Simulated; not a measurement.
# Rb (Pnma): comparison of norm-conserving and PAW potentials

Do two kinds of potentials agree on Rb (Pnma)? The task is a comparison of norm-conserving and PAW potentials, for Rb (Pnma).

All numbers are computed with an electronic-structure code through its Python package. The levels of theory stand in the script.

### Step 1. The structure

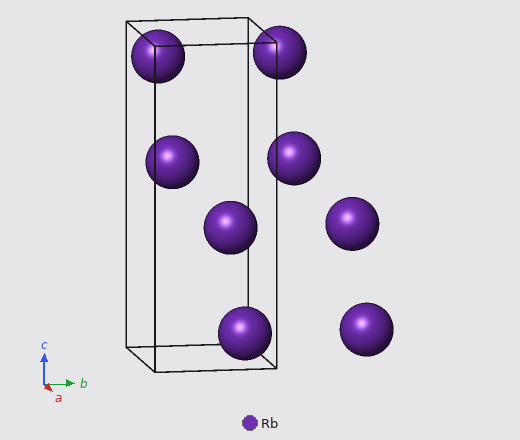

The structure that the script starts from, seen slightly off an axis (rubidium purple). 1×2×1 cells are drawn. Atoms on cell faces are repeated.

No structure file is read: the coordinates are typed or built in the script.

### Step 2. The script

Contents of rb.py:

```python
'''Two kinds of potentials on Rb.'''

import dft as az
import numpy as np


def count_gap(report):
    # lowest empty less highest filled band, counting bands; zero where they overlap
    return max(report.get('gap_by_band_count_ev') or 0.0, 0.0)

system = (
    az.Lattice.orthorhombic(5.74, 4.64, 12.38)
    .space_group(62, hermann_mauguin='Pnma')
    .atom('Rb', [0.047, 0.25, 0.893])
)

model = (
    system.calculation()
    .functional(az.Functional.PBE)
    .kpoints(spacing=0.29)
    .occupations('fermi_dirac', width=200 * az.meV)
    .scf(max_iterations=60, extra_bands=8)
    .stress()
    .forces()
    .band_table()
)
variants = {
    'PAW': model.pseudopotentials('paw'),
    'norm-conserving': model.pseudopotentials('nc'),
}
# totals differ by the cores that each treatment holds, so compare what does not depend on them
rows = []
for label, variant in variants.items():
    summary = variant.run(threads=1, pin='off').report
    levels = np.array(summary['eigenvalues_ev'][0]) - summary['fermi_energy_ev']
    print(label, 'levels at the first k-point near E_F:', np.round(levels[np.abs(levels) < 5], 3))
    rows.append((label, summary['n_electrons'], np.trace(summary['stress_gpa']) / 3, float(np.abs(summary['forces_ev_ang']).max()), count_gap(summary)))
for row in rows:
    print('; '.join(f'{name} = {round(v, 4) if isinstance(v, float) else v}' for name, v in zip(['treatment', 'electrons in bands', 'P GPa', 'max force component eV/A', 'gap by band count eV'], row)))
```

### Step 3. The run

On the command line:

```sh
$ python rb.py
```

What it wrote:

```text
DeckWarning: basis.ecutwfc = 420 eV, auto-derived from the records' recommended cutoffs: set by Rb (normal level)
PAW levels at the first k-point near E_F: [-2.081 -0.955 -0.821  0.784  1.362  1.465  1.889  2.006  2.471  2.683]
DeckWarning: basis.ecutwfc = 630 eV, auto-derived from the records' recommended cutoffs: set by Rb (normal level)
norm-conserving levels at the first k-point near E_F: [-2.081 -0.955 -0.821  0.783  1.362  1.464  1.889  2.006  2.471  2.683]
treatment = PAW; electrons in bands = 36.0; P GPa = 1.1201; max force component eV/A = 0.729; gap by band count eV = 0.0
treatment = norm-conserving; electrons in bands = 36.0; P GPa = 1.1199; max force component eV/A = 0.7289; gap by band count eV = 0.0
```

(Warnings from the package without file and line.)

Run time: 24 s. Hardware: 1 thread of Arm Neoverse V1, shared host; peak memory 0.67 GiB.

### Step 4. What each run gave

From the records of these 2 runs:

```csv
run,potentials,energy (eV/atom),pressure (GPa),SCF cycles,CPU time (s)
1,paw,-3267.0627,1.12,8,7
2,nc,-734.3392,1.12,9,17
```

Energies are free energies F = E - TS of the smeared occupations. Totals hang on method, basis and potentials, so only like runs compare.

### Step 5. What came out

| quantity | value |
| --- | --- |
| runs compared | 2 |
| difference in pressure | 0.00 GPa |

PAW gives 1.120 GPa and norm-conserving 1.120 GPa, 0.000 GPa apart. They took 7.0 and 16.8 s of processor time. What to keep in mind:
- The computed bands are complete only to about 1.8 eV above the Fermi level.
- For a metal this k-point mesh is coarse: on a finer one energies can move by several to tens of meV an atom and pressures by half a GPa or more, differences at one mesh by less.
- The smearing is wide enough that free energy and stress hold a thermal part of the electrons.
- This isn't the structure that Rb takes at ambient conditions.
- Stress is positive in compression.
